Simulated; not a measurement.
# Which axis? Three views of NbH

NbH (space group I4/mmm, No. 139), with a = 3.166 Å and c = 3.930 Å. Cell and atoms were relaxed with PBEsol.

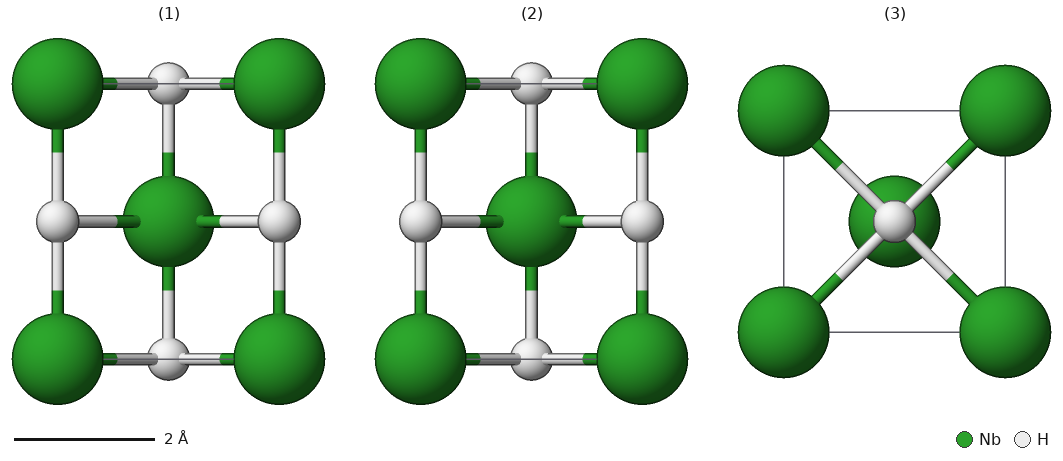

## Questions

1. Which panel looks down c?

## Answers

1. Panel (3). Down c the outline of a tetragonal cell is a square, 3.17 Å on a side. The other two show rectangles of 3.17 by 3.93 Å.

Atoms that lie behind one another merge in such a view: the 15 balls drawn show at 9 places down a, 9 places down b and 5 places down c.

Whether NbH takes this structure at room conditions isn't tested here.

The run (cell relaxation, PBEsol, NbH, 2 atoms, k-mesh 16×16×16, cutoff 1115.7 eV) took 54 s on 4 threads of Arm Neoverse N1, shared host.
